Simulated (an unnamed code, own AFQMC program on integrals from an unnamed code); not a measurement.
# N2H2 (singlet): quantum Monte Carlo beside coupled cluster at distance N1–N2 = 3.327 Å, cc-pVDZ

How near does AFQMC come to the top of the ladder for N2H2 (singlet)?

Program: unnamed code, Gaussian basis, and an in-house AFQMC program on its integrals; all values are calculated. Level of theory: cc-pVDZ, frozen cores. These are calculated values, not measurements.

Plan: PBE (unrestricted); r2SCAN (unrestricted); PBE0 (unrestricted); B3LYP (unrestricted); wB97M-V (unrestricted); B2PLYP (unrestricted); CCSD(T) on RHF; CCSDT(Q) on RHF; UHF; CCSD(T) on UHF; CCSDT(Q) on UHF; Phaseless AFQMC, CISD trial on UHF.

19 further runs of the same task are left out: 8 that didn't finish, 11 set aside as unsound or not needed. Runs told in other sessions of the task aren't counted.

## 1. What is computed

The geometry derives from a PBE0/def2-TZVP stationary point (not a proven minimum). One bond is set to the value named and the two fragments are kept rigid.

4 atoms, charge 0, spin multiplicity 1.

Atoms are counted from 1 here; the program's logs count them from 0.

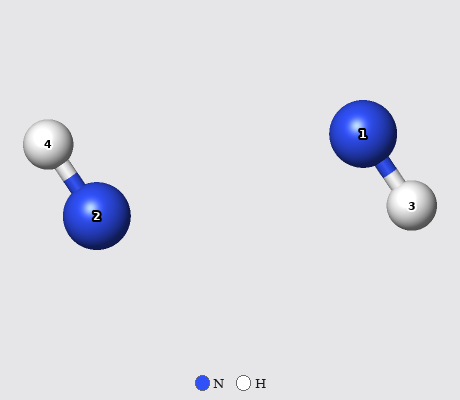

The structure; nitrogen blue, hydrogen white; atoms are numbered from 1 in the order of the file.

## 2. PBE (unrestricted)

The input, in.yaml:

```yaml
crystal:
  periodic: [false, false, false]
  atoms:
    - {symbol: N, position_ang: [0.000000, -0.511490, 1.582912]}
    - {symbol: N, position_ang: [0.000000, 0.511490, -1.582912]}
    - {symbol: H, position_ang: [0.000000, 0.337431, 2.172140]}
    - {symbol: H, position_ang: [0.000000, -0.337431, -2.172140]}
basis:
  gaussian: {orbitals: cc-pVDZ}
magnetization: {spin_polarized: true, initial_magnetization: 0}
hamiltonian: {xc: {name: PBE}}
output: {orbitals: {seedname: orbitals}}
```

Started as:

```console
$ dft run in.yaml --threads 1 --pin off --events-out ev --progress --plain --max-ram 1382MiB
```

Standard output:

```text
Functional definition: PBE
  name "PBE"
  cite "Perdew, Burke & Ernzerhof, Phys. Rev. Lett. 77, 3865 (1996) doi:10.1103/PhysRevLett.77.3865"
  parent pbe
  parameter kappa = 0.804
  parameter beta = 0.06672455060314922
  exchange = pbe_x(kappa = kappa, mu = beta*pi^2/3)
  correlation = pbe_c(beta = beta)
512 factors; their error is unknown
mean field evaluation 1: about -2996.7543 eV, gradient 1.8e1 eV
mean field evaluation 2: about -2996.1115 eV, gradient 2.2e1 eV
mean field evaluation 4: about -2991.9260 eV, gradient 3.7e1 eV
mean field evaluation 8: about -2998.3808 eV, gradient 6.6e-1 eV
mean field evaluation 16: about -2998.6557 eV, gradient 1.9e0 eV
mean field evaluation 32: about -3000.2428 eV, gradient 6.9e-1 eV
mean field evaluation 64: about -2998.3851 eV, gradient 2.4e-3 eV
mean field evaluation 96: about -2998.1954 eV, gradient 3.9e0 eV
mean field evaluation 128: about -3000.2082 eV, gradient 2.6e-1 eV
mean field evaluation 160: about -2999.9315 eV, gradient 2.7e0 eV
mean field evaluation 192: about -3000.2225 eV, gradient 3.3e-1 eV
mean field -3001.46053825 eV, -110.3016403175 hartree, gradient 5.4e-6 eV, S^2 1.986671; 19 other end points of the search recorded, 0 dependent functions left out
reference -3001.46056085 eV, -110.3016411482 hartree; 8, 8 occupied and 30, 30 virtual orbitals, 512 factors
Total energy: -3001.46056085 eV, -110.3016411482 hartree
```

It took 4.5 s on 1 thread of AMD EPYC 9R45 (Zen 5), shared host.

From the report: ⟨S²⟩ of the determinant 1.987 (pure singlet: 0.00). The determinant of PBE (⟨S²⟩ 1.99) is far from a pure spin state, so its energy mixes those of several spin states; that is harmless only where they are near-degenerate.

## 3. r2SCAN (unrestricted)

Changes to in.yaml since step 2:

```diff
@@ -10,3 +10,2 @@
 magnetization: {spin_polarized: true, initial_magnetization: 0}
-hamiltonian: {xc: {name: PBE}}
-output: {orbitals: {seedname: orbitals}}
+hamiltonian: {xc: {name: r2SCAN}}
```

The command is unchanged.

Standard output (excerpt; [...] marks lines left out):

```text
Functional definition: r2SCAN
  name "r2SCAN"
  cite "Furness, Kaplan, Ning, Perdew & Sun, J. Phys. Chem. Lett. 11, 8208 (2020) doi:10.1021/acs.jpclett.0c02405"
  cite "Furness, Kaplan, Ning, Perdew & Sun, J. Phys. Chem. Lett. 11, 9248 (2020) doi:10.1021/acs.jpclett.0c03077"
  parent r2scan
[...]
512 factors; their error is unknown
[...]
mean field -3003.89999911 eV, -110.3912888508 hartree, gradient 1.1e-5 eV, S^2 2.003399; 11 other end points of the search recorded, 0 dependent functions left out
reference -3003.90000585 eV, -110.3912890984 hartree; 8, 8 occupied and 30, 30 virtual orbitals, 512 factors
Total energy: -3003.90000585 eV, -110.3912890984 hartree
```

Run time: 8 s. Hardware: 1 thread of AMD EPYC 9R45 (Zen 5), shared host.

From the report: ⟨S²⟩ of the determinant 2.003 (pure singlet: 0.00). The determinant of r2SCAN (⟨S²⟩ 2.00) is far from a pure spin state, so its energy mixes those of several spin states; that is harmless only where they are near-degenerate.

## 4. PBE0 (unrestricted)

Changes to in.yaml since step 3:

```diff
@@ -10,2 +10,3 @@
 magnetization: {spin_polarized: true, initial_magnetization: 0}
-hamiltonian: {xc: {name: r2SCAN}}
+hamiltonian: {xc: {name: PBE0}}
+output: {orbitals: {seedname: orbitals}}
```

The command is unchanged.

Standard output (excerpt; [...] marks lines left out):

```text
Functional definition: PBE0
  name "PBE0"
  cite "Adamo & Barone, J. Chem. Phys. 110, 6158 (1999) doi:10.1063/1.478522"
  cite "Perdew, Burke & Ernzerhof, Phys. Rev. Lett. 77, 3865 (1996) doi:10.1103/PhysRevLett.77.3865"
  parent pbe
[...]
363 factors; integrals over basis functions are off by at most 1.2e-3 eV
[...]
mean field -3002.02681980 eV, -110.3224507806 hartree, gradient 4.0e-5 eV, S^2 2.001900; 13 other end points of the search recorded, 0 dependent functions left out
reference -3002.02683590 eV, -110.3224513725 hartree; 8, 8 occupied and 30, 30 virtual orbitals, 363 factors
Total energy: -3002.02683590 eV, -110.3224513725 hartree
```

Wall time 4.8 s (1 thread of AMD EPYC 9R45 (Zen 5), shared host).

From the report: ⟨S²⟩ of the determinant 2.002 (pure singlet: 0.00). The determinant of PBE0 (⟨S²⟩ 2.00) is far from a pure spin state, so its energy mixes those of several spin states; that is harmless only where they are near-degenerate.

## 5. B3LYP (unrestricted)

Changes to in.yaml since step 4:

```diff
@@ -10,3 +10,2 @@
 magnetization: {spin_polarized: true, initial_magnetization: 0}
-hamiltonian: {xc: {name: PBE0}}
-output: {orbitals: {seedname: orbitals}}
+hamiltonian: {xc: {name: B3LYP}}
```

Launched as before.

Standard output (excerpt; [...] marks lines left out):

```text
Functional definition: B3LYP
  name "B3LYP"
  cite "Stephens, Devlin, Chabalowski & Frisch, J. Phys. Chem. 98, 11623 (1994) doi:10.1021/j100096a001"
  cite "Becke, Phys. Rev. A 38, 3098 (1988) doi:10.1103/PhysRevA.38.3098"
  cite "Lee, Yang & Parr, Phys. Rev. B 37, 785 (1988) doi:10.1103/PhysRevB.37.785"
  cite "Vosko, Wilk & Nusair, Can. J. Phys. 58, 1200 (1980) doi:10.1139/p80-159"
[...]
363 factors; integrals over basis functions are off by at most 1.2e-3 eV
[...]
mean field -3005.44648541 eV, -110.4481211742 hartree, gradient 4.2e-5 eV, S^2 1.997745; 15 other end points of the search recorded, 0 dependent functions left out
reference -3005.44665367 eV, -110.4481273574 hartree; 8, 8 occupied and 30, 30 virtual orbitals, 363 factors
Total energy: -3005.44665367 eV, -110.4481273574 hartree
```

Run time: 4.4 s. Hardware: 1 thread of AMD EPYC 9R45 (Zen 5), shared host.

From the report: ⟨S²⟩ of the determinant 1.998 (pure singlet: 0.00). The determinant of B3LYP (⟨S²⟩ 2.00) is far from a pure spin state, so its energy mixes those of several spin states; that is harmless only where they are near-degenerate.

## 6. wB97M-V (unrestricted)

Changes to in.yaml since step 5:

```diff
@@ -10,2 +10,3 @@
 magnetization: {spin_polarized: true, initial_magnetization: 0}
-hamiltonian: {xc: {name: B3LYP}}
+hamiltonian: {xc: {name: wB97M-V}}
+output: {orbitals: {seedname: orbitals}}
```

Launched as before.

Standard output (excerpt; [...] marks lines left out):

```text
Functional definition: wB97M-V
  name "wB97M-V"
  cite "Mardirossian & Head-Gordon, J. Chem. Phys. 144, 214110 (2016) doi:10.1063/1.4952647"
  cite "Becke, J. Chem. Phys. 107, 8554 (1997) doi:10.1063/1.475007"
  cite "Vydrov & Van Voorhis, J. Chem. Phys. 133, 244103 (2010) doi:10.1063/1.3521275"
  # Of w^i u^j: cxij and so on, Table III.
[...]
  gx(w, u) = 1 - cx + cx01*u + cx10*w
  gss(w, u) = css00 + css04*u^4 + css10*w + css20*w^2 + css43*w^4*u^3
  gos(w, u) = cos00 + cos10*w + (cos20 + cos21*u)*w^2 + (cos60 + cos61*u)*w^6
[...]
      + integral(e_c_pw_mod_opposite_spin*gos(b97_w_opposite, b97_u_opposite)) + vv10(b, c)
363 factors; integrals over basis functions are off by at most 1.2e-3 eV
100 factors; integrals over basis functions are off by at most 7.5e-6 eV
[...]
mean field -3004.17127303 eV, -110.4012579833 hartree, gradient 4.6e-6 eV, S^2 2.002662; 4 other end points of the search recorded, 0 dependent functions left out
reference -3004.17129836 eV, -110.4012589144 hartree; 8, 8 occupied and 30, 30 virtual orbitals, 363 factors
Total energy: -3004.17129836 eV, -110.4012589144 hartree
```

It took 5.5 s on 1 thread of AMD EPYC 9R45 (Zen 5), shared host.

From the report: ⟨S²⟩ of the determinant 2.003 (pure singlet: 0.00). The determinant of wB97M-V (⟨S²⟩ 2.00) is far from a pure spin state, so its energy mixes those of several spin states; that is harmless only where they are near-degenerate.

## 7. B2PLYP (unrestricted)

Changes to in.yaml since step 6:

```diff
@@ -10,3 +10,3 @@
 magnetization: {spin_polarized: true, initial_magnetization: 0}
-hamiltonian: {xc: {name: wB97M-V}}
-output: {orbitals: {seedname: orbitals}}
+hamiltonian: {xc: {name: B2PLYP}}
+correlation: {electrons: outside_noble_gas}
```

The command is unchanged.

Standard output (excerpt; [...] marks lines left out):

```text
Functional definition: B2PLYP
  name "B2PLYP"
  cite "Grimme, J. Chem. Phys. 124, 034108 (2006) doi:10.1063/1.2148954"
  cite "Becke, Phys. Rev. A 38, 3098 (1988) doi:10.1103/PhysRevA.38.3098"
  cite "Lee, Yang & Parr, Phys. Rev. B 37, 785 (1988) doi:10.1103/PhysRevB.37.785"
[...]
363 factors; integrals over basis functions are off by at most 1.2e-3 eV
[...]
mean field -3000.81573536 eV, -110.2779442484 hartree, gradient 7.5e-6 eV, S^2 2.009396; 4 other end points of the search recorded, 0 dependent functions left out
2 core orbitals not correlated: weight in the atoms' cores, before any rotation towards them, 1.000 or more for the frozen orbitals, at most 0.000 for the correlated occupied ones
reference -3000.81583986 eV, -110.2779480889 hartree; 6, 6 occupied and 30, 30 virtual orbitals, 363 factors
second order -6.81889902 eV of doubles, -0.00000000 eV of singles
Total energy: -3002.65694260 eV, -110.3456073664 hartree
```

Wall time 1.9 s (1 thread of AMD EPYC 9R45 (Zen 5), shared host).

From the report: ⟨S²⟩ of the determinant 2.009 (pure singlet: 0.00). The determinant of B2PLYP (⟨S²⟩ 2.01) is far from a pure spin state, so its energy mixes those of several spin states; that is harmless only where they are near-degenerate.

## 8. CCSD(T) on RHF

Changes to in.yaml since step 7:

```diff
@@ -9,4 +9,3 @@
   gaussian: {orbitals: cc-pVDZ}
-magnetization: {spin_polarized: true, initial_magnetization: 0}
-hamiltonian: {xc: {name: B2PLYP}}
-correlation: {electrons: outside_noble_gas}
+magnetization: {spin_polarized: false}
+correlation: {method: ccsd_t, electrons: outside_noble_gas, hamiltonian_folder: ham}
```

The command is unchanged.

Standard output (excerpt; [...] marks lines left out):

```text
Functional definition: HF
  name "HF"
  cite "Fock, Z. Phys. 61, 126 (1930) doi:10.1007/BF01340294"
  parent pbe
[...]
363 factors; integrals over basis functions are off by at most 1.2e-3 eV
[...]
mean field -2985.59337595 eV, -109.7185328583 hartree, gradient 1.3e-11 eV, S^2 0.000000; 18 other end points of the search recorded, 0 dependent functions left out; unrestricted orbitals would lower it
[...]
determinant -2985.59337595 eV, -109.7185328583 hartree, with singles and doubles -2993.68150135 eV, -110.0157659844 hartree
determinant -2985.59324942 eV, -109.7185282086 hartree, with singles and doubles -2993.67642309 eV, -110.0155793618 hartree
determinant -2985.55573293 eV, -109.7171495030 hartree, with singles and doubles -2993.68741056 eV, -110.0159831440 hartree
determinant -2985.43261190 eV, -109.7126248883 hartree, with singles and doubles -2993.60534951 eV, -110.0129674559 hartree
[...]
determinant -2985.43261190 eV, -109.7126248883 hartree, with singles and doubles -2993.72963613 eV, -110.0175349048 hartree
determinant -2977.63487758 eV, -109.4260634376 hartree, with singles and doubles -2996.69129208 eV, -110.1263737537 hartree
unrestricted determinant -2991.46426116 eV, -109.9342839103 hartree, S^2 2.0250
2 core orbitals not correlated: weight in the atoms' cores, before any rotation towards them, 1.000 or more for the frozen orbitals, at most 0.000 for the correlated occupied ones
reference -2977.63487758 eV, -109.4260634376 hartree; 6, 6 occupied and 30, 30 virtual orbitals, 363 factors
second order -29.55746485 eV of doubles, -0.00000000 eV of singles
cycle   1  -13.33603181 eV  change    -1.8e0 eV  update   1.3e-1
[...]
cycle  31  -19.05642279 eV  change   -1.2e-5 eV  update   3.0e-6
perturbative correction -4.95753548 eV, -0.1821860685 hartree
WARN: the results are in doubt because among natural orbitals full CI differs from the method by +0.922 eV
Total energy: -3001.64883585 eV, -110.3085601269 hartree
In doubt: among natural orbitals full CI differs from the method by +0.922 eV
```

Run time: 2.1 s. Hardware: 1 thread of AMD EPYC 9R45 (Zen 5), shared host.

From the report: correlation -24.0140 eV; T1 0.043; largest double amplitude 0.78. The program marks this result as in doubt; its last lines say why.

This run also writes the integrals to the folder ham.

## 9. CCSDT(Q) on RHF

Changes to in.yaml since step 8:

```diff
@@ -10,2 +10,2 @@
 magnetization: {spin_polarized: false}
-correlation: {method: ccsd_t, electrons: outside_noble_gas, hamiltonian_folder: ham}
+correlation: {method: ccsdt_q, electrons: outside_noble_gas}
```

Same command.

Standard output (excerpt; [...] marks lines left out):

```text
Functional definition: HF
  name "HF"
  cite "Fock, Z. Phys. 61, 126 (1930) doi:10.1007/BF01340294"
  parent pbe
[...]
645 factors; integrals over basis functions are off by at most 1.6e-7 eV
[...]
mean field -2985.59339498 eV, -109.7185335577 hartree, gradient 7.1e-11 eV, S^2 0.000000; 18 other end points of the search recorded, 0 dependent functions left out; unrestricted orbitals would lower it
[...]
determinant -2985.59339498 eV, -109.7185335577 hartree, with singles and doubles -2993.68150959 eV, -110.0157662871 hartree
determinant -2985.59326372 eV, -109.7185287339 hartree, with singles and doubles -2993.67642797 eV, -110.0155795413 hartree
determinant -2985.55575763 eV, -109.7171504105 hartree, with singles and doubles -2993.68741186 eV, -110.0159831918 hartree
determinant -2985.43262383 eV, -109.7126253267 hartree, with singles and doubles -2993.60532593 eV, -110.0129665893 hartree
[...]
determinant -2985.43262383 eV, -109.7126253267 hartree, with singles and doubles -2993.72963956 eV, -110.0175350311 hartree
determinant -2977.63488229 eV, -109.4260636107 hartree, with singles and doubles -2996.69133207 eV, -110.1263752233 hartree
unrestricted determinant -2991.46427394 eV, -109.9342843801 hartree, S^2 2.0250
2 core orbitals not correlated: weight in the atoms' cores, before any rotation towards them, 1.000 or more for the frozen orbitals, at most 0.000 for the correlated occupied ones
reference -2977.63488229 eV, -109.4260636107 hartree; 6, 6 occupied and 30, 30 virtual orbitals, 645 factors
second order -29.55755153 eV of doubles, -0.00000000 eV of singles
cycle   1  -13.33603259 eV  change    -1.8e0 eV  update   1.5e-1
[...]
cycle  44  -21.60079306 eV  change   -1.7e-7 eV  update   3.0e-8
perturbative correction 3.88038394 eV, 0.1426014796 hartree
WARN: the results are in doubt because among natural orbitals full CI differs from the method by -2.187 eV
Total energy: -2995.35529141 eV, -110.0772766347 hartree
In doubt: among natural orbitals full CI differs from the method by -2.187 eV
```

Run time: 11 s. Hardware: 1 thread of AMD EPYC 9R45 (Zen 5), shared host; peak memory 0.26 GiB.

From the report: correlation -17.7204 eV; T1 0.047; largest double amplitude 0.93. The program marks this result as in doubt; its last lines say why.

## 10. UHF

Changes to in.yaml since step 9:

```diff
@@ -9,3 +9,4 @@
   gaussian: {orbitals: cc-pVDZ}
-magnetization: {spin_polarized: false}
-correlation: {method: ccsdt_q, electrons: outside_noble_gas}
+magnetization: {spin_polarized: true, initial_magnetization: 0}
+hamiltonian: {xc: hf}
+output: {orbitals: {seedname: orbitals}}
```

Launched as before.

Standard output:

```text
Functional definition: HF
  name "HF"
  cite "Fock, Z. Phys. 61, 126 (1930) doi:10.1007/BF01340294"
  parent pbe
  exchange = exact_x
  correlation = 0
363 factors; integrals over basis functions are off by at most 1.2e-3 eV
mean field evaluation 1: about -2977.0563 eV, gradient 9.1e0 eV
mean field evaluation 2: about -2977.0562 eV, gradient 9.1e0 eV
mean field evaluation 4: about -2977.6229 eV, gradient 9.7e-1 eV
mean field evaluation 8: about -2977.6348 eV, gradient 5.5e-2 eV
mean field evaluation 16: about -2979.5144 eV, gradient 7.1e0 eV
mean field evaluation 32: about -2989.6652 eV, gradient 7.7e-3 eV
mean field evaluation 64: about -2978.8494 eV, gradient 7.8e0 eV
mean field evaluation 96: about -2980.3085 eV, gradient 4.1e0 eV
mean field -2991.46426116 eV, -109.9342839103 hartree, gradient 8.6e-7 eV, S^2 2.025015; 3 other end points of the search recorded, 0 dependent functions left out
reference -2991.46426116 eV, -109.9342839103 hartree; 8, 8 occupied and 30, 30 virtual orbitals, 363 factors
Total energy: -2991.46426116 eV, -109.9342839103 hartree
```

It took 0.24 s on 1 thread of AMD EPYC 9R45 (Zen 5), shared host.

From the report: ⟨S²⟩ of the determinant 2.025 (pure singlet: 0.00). The determinant of HF (⟨S²⟩ 2.03) is far from a pure spin state, so its energy mixes those of several spin states; that is harmless only where they are near-degenerate.

## 11. CCSD(T) on UHF

Changes to in.yaml since step 10:

```diff
@@ -10,3 +10,2 @@
 magnetization: {spin_polarized: true, initial_magnetization: 0}
-hamiltonian: {xc: hf}
-output: {orbitals: {seedname: orbitals}}
+correlation: {method: ccsd_t, electrons: outside_noble_gas, hamiltonian_folder: ham}
```

Same command.

Standard output (excerpt; [...] marks lines left out):

```text
Functional definition: HF
  name "HF"
  cite "Fock, Z. Phys. 61, 126 (1930) doi:10.1007/BF01340294"
  parent pbe
[...]
363 factors; integrals over basis functions are off by at most 1.2e-3 eV
[...]
mean field -2991.46426116 eV, -109.9342839103 hartree, gradient 8.6e-7 eV, S^2 2.025015; 14 other end points of the search recorded, 0 dependent functions left out
determinant -2991.46426116 eV, -109.9342839103 hartree, with singles and doubles -2998.17862941 eV, -110.1810323923 hartree
determinant -2989.66685294 eV, -109.8682303764 hartree, with singles and doubles -2996.99112965 eV, -110.1373925809 hartree
determinant -2989.66011808 eV, -109.8679828750 hartree, with singles and doubles -2996.98454239 eV, -110.1371505038 hartree
determinant -2989.64734581 eV, -109.8675135029 hartree, with singles and doubles -2996.98241389 eV, -110.1370722829 hartree
determinant -2985.55573293 eV, -109.7171495030 hartree, with singles and doubles -2993.68278015 eV, -110.0158129793 hartree
determinant -2985.43261190 eV, -109.7126248883 hartree, with singles and doubles -2993.59900820 eV, -110.0127344171 hartree
determinant -2982.84532720 eV, -109.6175439296 hartree, with singles and doubles -2992.90488292 eV, -109.9872257835 hartree
determinant -2977.63487758 eV, -109.4260634376 hartree, with singles and doubles -2992.68919890 eV, -109.9792995420 hartree
2 core orbitals not correlated: weight in the atoms' cores, before any rotation towards them, 1.000 or more for the frozen orbitals, at most 0.000 for the correlated occupied ones
reference -2991.46426116 eV, -109.9342839103 hartree; 6, 6 occupied and 30, 30 virtual orbitals, 363 factors
second order -5.65214806 eV of doubles, -0.00000000 eV of singles
cycle   1  -6.71449826 eV  change   -1.3e-4 eV  update   4.4e-4
[...]
cycle   9  -6.71475766 eV  change    5.5e-7 eV  update   1.5e-5
perturbative correction -0.08335431 eV, -0.0030632145 hartree
Total energy: -2998.26237313 eV, -110.1841099173 hartree
```

It took 2 s on 1 thread of AMD EPYC 9R45 (Zen 5), shared host.

From the report: ⟨S²⟩ of the determinant 2.025 (pure singlet: 0.00); correlation -6.7981 eV; T1 0.008; largest double amplitude 0.04. The determinant of CCSD(T) (⟨S²⟩ 2.03) is far from a pure spin state, so its energy mixes those of several spin states; high orders of coupled cluster remove much of that, low ones don't.

This run also writes the integrals to the folder ham.

(Part 1 of 2 ends here.)
